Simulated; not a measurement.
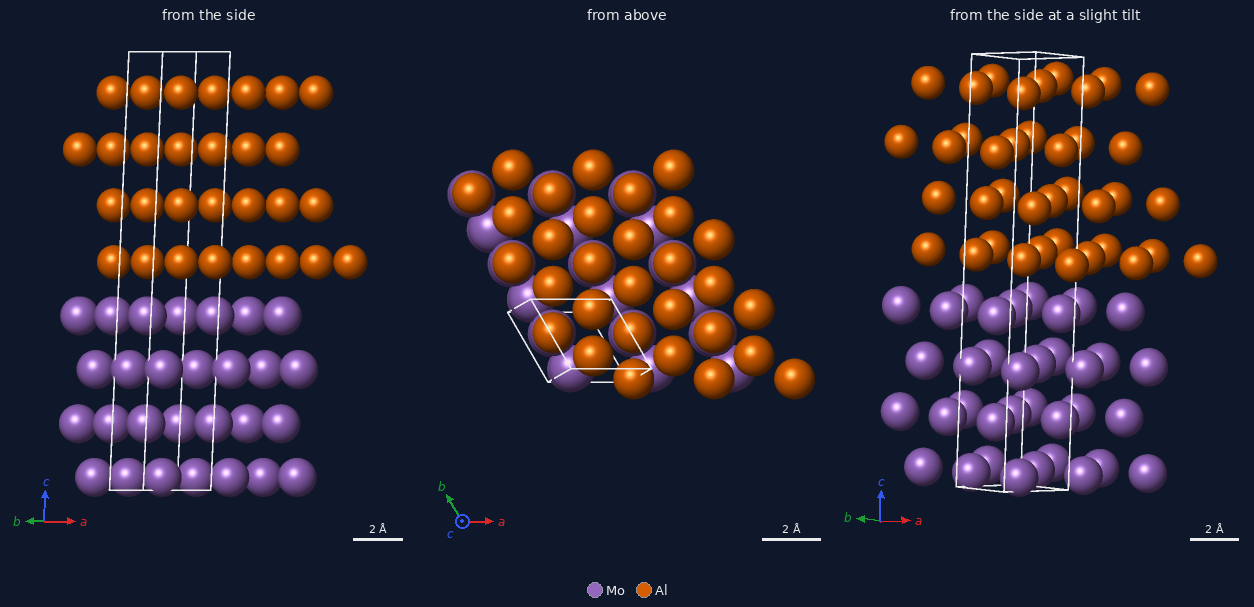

A spheres-only picture of a periodic stack of two materials, seen from the side, from above and from the side at a slight tilt; the box is the simulation cell in a reduced setting, and 3×3 cells are drawn in the plane (a layer on the cell's face shows at both ends).

> Give the two components and their Miller indices.

Mo (1 1 1) (Fm-3m, 4 atoms) and Al (1 1 1) (Fm-3m, 4 atoms).

> Give the in-plane cell and the period of the stack.

The in-plane vectors are 2.80 and 2.80 Å long, those of Mo, to which Al is strained; the stack repeats after 18.2 Å.

The atoms and the stacking vector were relaxed with DFT PBEsol, scalar-relativistic, plane waves, PAW, the in-plane cell held. The two parents, named as they started, are listed structures, not always the stable forms, and thin layers can change their stacking on relaxation.

The PBEsol cell relaxation behind this (8 atoms in its input) took 3.6 min (wall time) on one thread (processor not recorded). The program was a development build.
